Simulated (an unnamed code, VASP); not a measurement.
## SnAs in two plane-wave programs

One calculation is typed for both programs; each brings its own data sets and cutoff. How far apart do they land? The cell comes out of the VASP series on this material, whose earlier steps may have relaxed, scaled or displaced it; both programs get it as it stands.

Program: the unnamed code. Level of theory: plane waves, with VASP 6.6.1 beside it; relaxation of cell and atoms at LDA. Results are calculated unless marked as measured.

**1. The structure**

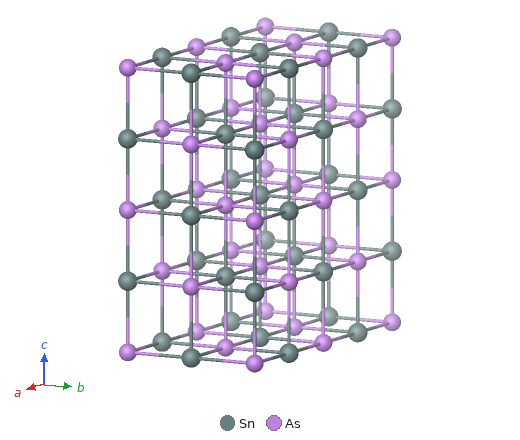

Start, viewed from a free direction; tin teal, arsenic purple. 2×1×2 cells are drawn. This picture shows the conventional cell, with its axes. Some periodic images of atoms are drawn too.

**2. The unnamed code: relaxation of cell and atoms, LDA**

The unnamed code runs on its default PAW (the set named soft_2) files.

The relaxed volume is the usual yardstick between codes: its relative difference is about their pressure difference at one cell divided by the bulk modulus.

Input file input.yaml:

```yaml
crystal:
  lattice:
    - [0.0, 2.8372203917, 2.8372203917]
    - [2.8372203917, 0.0, 2.8372203917]
    - [2.8372203917, 2.8372203917, 0.0]
  atoms:
    - { symbol: Sn, position: [0.5, 0.5, 0.5] }
    - { symbol: As, position: [0.0, 0.0, 0.0] }
hamiltonian:
  xc: lda
  pseudopotentials: { kind: paw }
kpoints:
  mp_grid: { grid: [14, 14, 14] }
scf:
  occupations: { method: methfessel_paxton, width: 0.15 }
relax:
  f_tol: 0.01
  max_steps: 60
  cell: { stress_tol: 0.05 }
output:
  forces: true
  stress: true
  write_density: true
  write_potential: true
  elf: true
  volumetric_format: npy
```

Command:

```bash
dft run input.yaml --threads 4 --pin off --max-ram 9216MiB --backend cpu --events-out ev --progress --plain --runs-dir out
```

Numbers of over 12 decimals in the logs are rounded to 6 here.

What it wrote:

```text
Engine: dft, aarch64-unknown-linux-gnu
Pseudopotentials: kind: paw
Pseudopotential: Sn, paw, valence charge 14, recommended cutoff 420 eV (normal), Sn.paw
Pseudopotential: As, paw, valence charge 15, recommended cutoff 420 eV (normal), As.paw
Functional definition: SPW92
  exchange = slater_x
  correlation = pw_c
Crystal: 2 atoms, lattice volume = 45.678 Å³
Basis set: ecut = 420 eV, 893 PW (Γ)
Bands: 19, of which v1, the nominal top of the filled ones, is band 15 counted from 1 (14 counted from 0)
Symmetry: 48 space group operations
Space group: Fm-3m (ITA 225), of the structure as read, at distance tolerance 3.6e-5 Å
k-points: 104 of 2744
Non-local potential: Sn, projectors of the file, l = 0: 2, l = 1: 2, l = 2: 2, l = 3: 2
Non-local potential: As, projectors of the file, l = 0: 2, l = 1: 2, l = 2: 3, l = 3: 1
PAW form: soft (Blöchl's): semilocal exchange-correlation on the pseudo side does not see the compensation charge
PAW frozen core: Sn, regenerated for the run's functional, and the local potential with it (the file was generated under x = pbe(κ = 0.804, μ = 0.219515), c = pbe(β = 0.066725))
PAW frozen core: As, regenerated for the run's functional, and the local potential with it (the file was generated under x = pbe(κ = 0.804, μ = 0.219515), c = pbe(β = 0.066725))
PAW one-centre angular grid: Sn, 590 points (default); XC on 64 Gauss nodes
PAW one-centre angular grid: As, 590 points (default); XC on 64 Gauss nodes
Initial density: superposition of atomic densities (neutral atoms: chi_scale 0, normalization atom), corrected by the library's trained network
Initial wavefunctions: pseudopotential atomic-orbital guess
Functional: x = slater, c = lda
SCF iter   1: F=—  HF=-10653.395404 eV  |F-HF|=—  |Δ(HF+E_count)|=         —  Δρ=6.01e-3  dr2=8.49e-3  ethr=1.77e-3  ⟨swp⟩=5.2  Hψ=9207  notcnv=0
preconditioner: auto → Kerker (q_TF=auto, 2.529 Å⁻¹)  [metal: Δε(μ)=0.066 eV  Ē_g=18.406 eV  σ=0.150 eV  W_gap=0.36  n_scr=14 (ndim 8)  ℏωp=23.9 eV  f_vac=0.000  D(μ)=0.33/eV (n_scr^D=0)]
SCF iter   2: F=—  HF=-10653.391239 eV  |F-HF|=—  |Δ(HF+E_count)|=   4.16e-3  S|Δr|=    0.00e0  Δρ=3.42e-3  dr2=3.04e-3  ethr=2.93e-5  ⟨swp⟩=1.5  Hψ=3125  notcnv=0
SCF iter   3: F=—  HF=-10653.390277 eV  |F-HF|=—  |Δ(HF+E_count)|=   9.62e-4  S|Δr|=    0.00e0  Δρ=6.17e-4  dr2=2.46e-4  ethr=1.05e-5  ⟨swp⟩=2.0  Hψ=2477  notcnv=0
SCF iter   4: F=—  HF=-10653.390192 eV  |F-HF|=—  |Δ(HF+E_count)|=   8.52e-5  S|Δr|=    0.00e0  Δρ=2.42e-4  dr2=3.04e-5  ethr=8.48e-7  ⟨swp⟩=2.0  Hψ=3457  notcnv=0
SCF iter   5: F=—  HF=-10653.390177 eV  |F-HF|=—  |Δ(HF+E_count)|=   1.43e-5  S|Δr|=    0.00e0  Δρ=5.50e-5  dr2=1.71e-6  ethr=1.05e-7  ⟨swp⟩=2.0  Hψ=3452  notcnv=0
SCF iter   6: F=—  HF=-10653.390176 eV  |F-HF|=—  |Δ(HF+E_count)|=   1.05e-6  S|Δr|=    0.00e0  Δρ=3.25e-5  dr2=4.74e-7  ethr=5.91e-9  ⟨swp⟩=2.0  Hψ=3306  notcnv=0
SCF iter   7: F=-10653.390176 eV  HF=-10653.390176 eV  |F-HF|=8.78e-9  |Δ(HF+E_count)|=   2.76e-7  S|Δr|=    0.00e0  Δρ=7.16e-6  dr2=1.95e-8  ethr=3.45e-10  ⟨swp⟩=6.2  Hψ=11860  notcnv=0
SCF 1 converged in 7 iterations: F = -10653.390176 eV  dr2 = 1.95e-8
  greatest PAW one-centre occupation: 0.999 electrons in one spin orbital (limit 2), on the As atom at site 1 (counted from 0), in its partial waves of l = 2
relax step   1: F+E_penalty+E_count = -10653.39017602 eV  Δ(F+E_penalty+E_count) = +0.000e0 eV  max|allowed force component| = 2.107e-29 eV/Å  Δτ_max = 0.0000 Å  P = -0.214 GPa  Ω = 45.678 Å³  (7 SCF iters, dr2 threshold 1.00e-7 eV, accepted)
[...]
relax step   2: F+E_penalty+E_count = -10653.39023884 eV  Δ(F+E_penalty+E_count) = -6.282e-5 eV  max|allowed force component| = 2.761e-30 eV/Å  Δτ_max = 0.0000 Å  P = +0.218 GPa  Ω = 45.422 Å³  energy of the carried Pulay correction = +6.450e-5 eV  (5 SCF iters, dr2 threshold 1.15e-7 eV, rejected (line search))
[...]
relax step   3: F+E_penalty+E_count = -10653.39029356 eV  Δ(F+E_penalty+E_count) = -1.175e-4 eV  max|allowed force component| = 7.593e-30 eV/Å  Δτ_max = 0.0000 Å  P = -0.001 GPa  Ω = 45.551 Å³  energy of the carried Pulay correction = +3.197e-5 eV  (7 SCF iters, accepted)
[...]
relax step   4: F+E_penalty+E_count = -10653.39026371 eV  Δ(F+E_penalty+E_count) = +2.985e-5 eV  max|allowed force component| = 1.210e-29 eV/Å  Δτ_max = 0.0000 Å  P = -0.001 GPa  Ω = 45.551 Å³  stress off target by 9.98e-4 GPa  SCF on the basis re-selected at this cell (its energy is not comparable with the rows above)  (4 SCF iters)
basis re-selected at this cell: Δ(F+E_penalty+E_count) = +2.985e-5 eV, ΔP = +0.000 GPa vs the last step (what re-selecting the basis moved, of the pressure what is left beyond the Pulay correction that the steps carried, after the strain that the cell walked since its last selection, with what the two solves' SCF thresholds leave and, on support functions, any second-order correction that the steps lacked; it is no m [...]
SCF converged after 4 iterations
Stability not checked: this state was not tested for a lower state beside it, because cold or Methfessel-Paxton smearing, or corrected tetrahedra, fill the levels in a way that the test cannot read (fill_not_monotonic; see scf.lower_state_search)
Free energy (F): -10653.390264 eV
Harris-Foulkes:  -10653.390264 eV  (|F-HF|=3.64e-12)
Internal energy: -10653.391387 eV  (E = F + TS)
E sigma→0 (E₀):  -10653.390544 eV
Entropy (-TS):   0.001123 eV (0.561 meV/atom)
Fermi energy:    11.179838 eV
--- Per-component energies (eV) ---
  E_band       = -295.303138
  E_kinetic    = 292.721130
  E_local      = -2443.241216  (includes V_loc(G=0)·N_el)
  E_nonlocal   = -693.274309
  E_hartree    = 1427.939445
  E_xc         = -458.990223
  E_vxc        = -179.480158  (∫ρ·V_xc dr)
  E_paw        = -5748.404278  (= ΣΔE_a)
  E_vpaw       = -127.907635  (= ΣTr[D̂ρ^β])
  E_aug_tail   = 0.000007  (compensation charges beyond the density's cutoff)
  E_ewald      = -3032.642071
  E_core_change = 2.500128  (= ΣΔE_core)
  E_smearing   = 0.001123  (= −TS)
  E_closure    = 0.000000  (closes the sum)
  Σ components = -10653.390264   (vs F -10653.390264, Δ=0.00e0)
--- Forces (eV/Å), atoms counted from 1 ---
  atom   1  Sn     0.00000000    -0.00000000     0.00000000
  atom   2  As     0.00000000     0.00000000     0.00000000
  max |Σ_I F_I| component: 3.81e-29 eV/Å
--- Stress (GPa, compression-positive) ---
       -0.000998       0.000000       0.000000
        0.000000      -0.000998      -0.000000
        0.000000       0.000000      -0.000998
  P = ⅓ Tr σ = -0.0010 GPa (-0.010 kbar)
--- Band table (eV; the first three rows and the last of 104) ---
  k-point 0: bands = [... 11 lower, 8.5736, 10.0916, 10.0916, 10.0916, 16.7543, 16.7543, 16.7543, 17.3309]
  k-point 1: bands = [... 11 lower, 7.9757, 10.0986, 10.0986, 10.5675, 16.3137, 16.3315, 16.3315, 17.3402]
  k-point 2: bands = [... 11 lower, 6.9147, 10.1244, 10.1244, 11.2486, 15.5087, 15.5087, 15.6064, 17.3301]
  k-point 103: bands = [... 11 lower, 4.0493, 5.9969, 6.5315, 11.6365, 13.9654, 16.5449, 17.9875, 19.8518]
--- Relaxed structure (3 steps of the walk, 2 accepted, 1 SCFs on fresh bases) ---
  F+E_penalty+E_count = -10653.39026371 eV   max|allowed force component| = 1.210e-29 eV/Å   (the final SCF, on the basis selected at the relaxed cell)
  cell:  # Å, volume = 45.5511 Å³
    - [0, 2.834585, 2.834585]
    - [2.834585, 0, 2.834585]
    - [2.834585, 2.834585, 0]
  atoms:
    - { symbol: Sn, position: [0.5, 0.5, 0.5] }
    - { symbol: As, position: [0, 0, 0] }
```

The job ended after 8.3 s (4 threads of Arm Neoverse N1, shared host; peak memory 0.41 GiB; 31 s of CPU time).

**3. VASP: relaxation of cell and atoms, LDA**

The same cell, functional (in two slightly different forms), mesh and smearing now go to VASP, with its own data sets and cutoff.

Lines of VASP's logs that name or quote its potential files are left out.

Input file INCAR:

```
SYSTEM = SnAs
PREC = Accurate
ENCUT = 450
EDIFF = 1E-06
NELM = 100
ISMEAR = 1
SIGMA = 0.15
LREAL = .FALSE.
ALGO = Normal
GGA = CA
NBANDS = 15
LORBIT = 11
LWAVE = .FALSE.
LCHARG = .FALSE.
KPAR = 4
IBRION = 2
NSW = 50
ISIF = 3
EDIFFG = -0.004
```

Input file POSCAR:

```
SnAs
1.0
    0.0000000000      2.8372203917      2.8372203917
    2.8372203917      0.0000000000      2.8372203917
    2.8372203917      2.8372203917      0.0000000000
Sn As
1 1
Direct
    0.5000000000      0.5000000000      0.5000000000
    0.0000000000      0.0000000000      0.0000000000
```

Input file KPOINTS:

```
Automatic mesh
0
Gamma
14 14 14
0 0 0
```

Potentials, in the order of the species: Sn_d and As (LDA family, release 64).

Command:

```bash
mpirun -np 4 vasp_std
```

What it wrote:

```text
[banner, memory and clock lines left out]
running    4 mpi-ranks, on    1 nodes
 distrk:  each k-point on    1 cores,    4 groups
 distr:  one band on    1 cores,    1 groups

 POSCAR found type information on POSCAR SnAs
 POSCAR found :  2 types and       2 ions
 LDA part: xc-table for (Slater(with rela. corr.)+CA(PZ))
 , standard interpolation
 POSCAR, INCAR and KPOINTS ok, starting setup
 FFT: planning ... GRIDC
 FFT: planning ... GRID_SOFT
 FFT: planning ... GRID
 WAVECAR not read
 entering main loop
       N       E                     dE             d eps       ncg     rms          rms(c)
DAV:   1     0.103142614243E+03    0.10314E+03   -0.89694E+03  3190   0.149E+03
DAV:   2    -0.220163746665E+01   -0.10534E+03   -0.10290E+03  3372   0.346E+02
DAV:   3    -0.100243000194E+02   -0.78227E+01   -0.77520E+01  4002   0.815E+01
DAV:   4    -0.101871090261E+02   -0.16281E+00   -0.16276E+00  3575   0.131E+01
DAV:   5    -0.101917965116E+02   -0.46875E-02   -0.46874E-02  4260   0.217E+00    0.295E+00
DAV:   6    -0.100820569970E+02    0.10974E+00   -0.19496E-01  4809   0.445E+00    0.175E+00
DAV:   7    -0.100702110752E+02    0.11846E-01   -0.46794E-02  4186   0.155E+00    0.561E-01
DAV:   8    -0.100684742929E+02    0.17368E-02   -0.42788E-03  3967   0.743E-01    0.729E-02
DAV:   9    -0.100684191914E+02    0.55101E-04   -0.36899E-04  4169   0.218E-01    0.634E-02
DAV:  10    -0.100684199918E+02   -0.80041E-06   -0.28270E-05  3764   0.384E-02    0.331E-02
DAV:  11    -0.100684186016E+02    0.13901E-05   -0.66289E-06  4403   0.242E-02    0.854E-03
DAV:  12    -0.100684186307E+02   -0.29090E-07   -0.11330E-06  2242   0.136E-02
   1 F= -.10068419E+02 E0= -.10068785E+02  d E =-.100684E+02
 curvature:   0.00 expect dE= 0.000E+00 dE for cont linesearch  0.000E+00
 trial: gam= 0.00000 g(F)=  0.183E-65 g(S)=  0.260E-05 ort = 0.000E+00 (trialstep = 0.100E+01)
 search vector abs. value=  0.260E-05
 reached required accuracy - stopping structural energy minimisation
```

From OUTCAR (step 3):

```text
ion  position               nearest neighbor table
   1  0.500  0.500  0.500-   2 2.84   2 2.84   2 2.84   2 2.84   2 2.84   2 2.84
   2  0.000  0.000  0.000-   1 2.84   1 2.84   1 2.84   1 2.84   1 2.84   1 2.84

  LATTYP: Found a face centered cubic cell.
 ALAT       =     5.6744407834

 Subroutine GETGRP returns: Found 48 space group operations
 (whereof 48 operations were pure point group operations)

The static configuration has the point symmetry O_h .

 Found    104 irreducible k-points:

   k-points           NKPTS =    104   k-points in BZ     NKDIM =    104   number of bands    NBANDS=     15

   dimension x,y,z NGX =    28 NGY =   28 NGZ =   28
   dimension x,y,z NGXF=    56 NGYF=   56 NGZF=   56

   ENCUT  =  450.0 eV  33.07 Ry    5.75 a.u.   6.94  6.94  6.94*2*pi/ulx,y,z

   NELECT =      19.0000    total number of electrons

 k-points in reciprocal lattice and weights: Automatic mesh
   0.00000000  0.00000000  0.00000000       0.000
   0.07142857  0.00000000  0.00000000       0.003
   0.14285714  0.00000000  0.00000000       0.003
   0.21428571  0.00000000  0.00000000       0.003
   0.28571429  0.00000000  0.00000000       0.003
   0.35714286  0.00000000  0.00000000       0.003
   0.42857143  0.00000000  0.00000000       0.003
   0.50000000  0.00000000  0.00000000       0.001
   0.07142857  0.07142857  0.00000000       0.002
[...]
-0.28571429  0.42857143  0.21428571       0.009
  -0.28571429  0.50000000  0.21428571       0.004

 average (electrostatic) potential at core
       1 -99.6003       2 -50.7401

 E-fermi :   7.1879

 k-point     1 :       0.0000    0.0000    0.0000
  band No.  band energies     occupation
    ...
      6      -6.1726      2.00000
      7       4.6193      2.00000
      8       6.0956      2.00000
      9       6.0956      2.00000
     10       6.0956      2.00000
     11      12.7438      0.00000
     12      12.7438      0.00000
     13      12.7438      0.00000
     14      13.3052      0.00000
     15      13.3052      0.00000

 k-point     2 :       0.0714    0.0000    0.0000
  band No.  band energies     occupation
    ...
      6      -6.1097      2.00000
      7       4.0129      2.00000
      8       6.1026      2.00000
      9       6.1026      2.00000
     10       6.5797      2.00000
     11      12.3033      0.00000
     12      12.3199      0.00000
     13      12.3199      0.00000
     14      13.3195      0.00000
     15      13.4721      0.00000

 k-point     3 :       0.1429    0.0000    0.0000
  band No.  band energies     occupation
    ...
      5     -14.2394      2.00000
      6      -5.9225      2.00000
      7       2.9475      2.00000
      8       6.1282      2.00000
      9       6.1282      2.00000
     10       7.2645      0.24812
     11      11.4976      0.00000
     12      11.4976      0.00000
     13      11.6009      0.00000
     14      13.3124      0.00000
    ...

  Total       -0.0059976     -0.0059976     -0.0059976     -0.0000000      0.0000000     -0.0000000
  in kB       -0.2103669     -0.2103669     -0.2103669     -0.0000000      0.0000000     -0.0000000
  external PRESSURE =      -0.2103669 kB  Pullay stress =       0.0000000 kB

  energy-cutoff  :      450.00
  volume of cell :       45.68
      direct lattice vectors                 reciprocal lattice vectors
     0.000000000  2.837220392  2.837220392    -0.176228819  0.176228819  0.176228819
     2.837220392  0.000000000  2.837220392     0.176228819 -0.176228819  0.176228819
     2.837220392  2.837220392  0.000000000     0.176228819  0.176228819 -0.176228819

 POSITION                                       TOTAL-FORCE (eV/Angst)
 -----------------------------------------------------------------------------------
      2.83722      2.83722      2.83722         0.000000      0.000000      0.000000
      0.00000      0.00000      0.00000        -0.000000     -0.000000      0.000000
 -----------------------------------------------------------------------------------
    total drift:                                0.000000      0.000000      0.000000

  FREE ENERGIE OF THE ION-ELECTRON SYSTEM (eV)
  ---------------------------------------------------
  free  energy   TOTEN  =       -10.0684186307 eV

  energy  without entropy=      -10.0695180234  energy(sigma->0) =      -10.06878509

 reached required accuracy - stopping structural energy minimisation

 total charge
# of ion       s       p       d       tot
------------------------------------------
    1        1.240   0.981  10.017  12.238
    2        1.273   1.462   0.036   2.770
--------------------------------------------------
tot          2.512   2.443  10.053  15.008

[... 3 further parts left out ...]
```

CONTCAR:

```
SnAs
   1.00000000000000
     0.0000000000000000    2.8372203916999998    2.8372203916999998
     2.8372203916999998    0.0000000000000000    2.8372203916999998
     2.8372203916999998    2.8372203916999998    0.0000000000000000
  Sn              As
     1     1
Direct
     0.5000000000000000    0.5000000000000000    0.5000000000000000
     0.0000000000000000    0.0000000000000000    0.0000000000000000
```

**4. Differences**

Known differences besides the PAW data sets themselves: the two LDA forms differ slightly; both relaxations stop at a tolerance, which leaves soft axes loose, and VASP keeps its plane-wave basis; the data sets hold 29 valence electrons in the unnamed code (default PAW (the set named soft_2) files) and 19 in VASP; the cutoff is 420 eV in the unnamed code and 450 eV in VASP; the unnamed code makes its cores anew for this functional, VASP keeps those of its LDA data sets; the unnamed code adds a Pulay correction to the stress that steers its cell, VASP none. Total energies have different zeros and are not compared.

Both answers:

```csv
quantity,unnamed code,VASP,difference
volume (Å³),45.55,45.68,-0.28 %
"edge a after relaxation, in the typed setting (Å)",4.009,4.012,-0.09 %
```

The walks stopped with 0.00 GPa left in the unnamed code and -0.02 GPa in VASP; each walk ends within a tolerance, so the volume difference is uncertain by about these residues over the bulk modulus, most in soft cells.

**5. Results**

| Property | Result |
| --- | --- |
| difference in volume (relaxation of cell and atoms, LDA) | -0.28 % |

In words: The difference in volume is -0.28 % (relaxation of cell and atoms, LDA), within the 1.2 % picked in this series as the mark of a large difference, as far as the stopping tolerances let one tell. How closely two codes agree says nothing of how well the functional describes the real material.

[Lines on the potential files, build, host, timing and source positions are cut from VASP's logs without a mark.]

[Logs are printed without paths, hosts, clocks, repeated set-up lines and the standing remarks that a program may print on its own settings, such as how far it seeks lower states.]

[Hosts, paths, dates, database ids (printed as entryN), source tags and the programs' standing remarks are cut or masked in the printed files.]
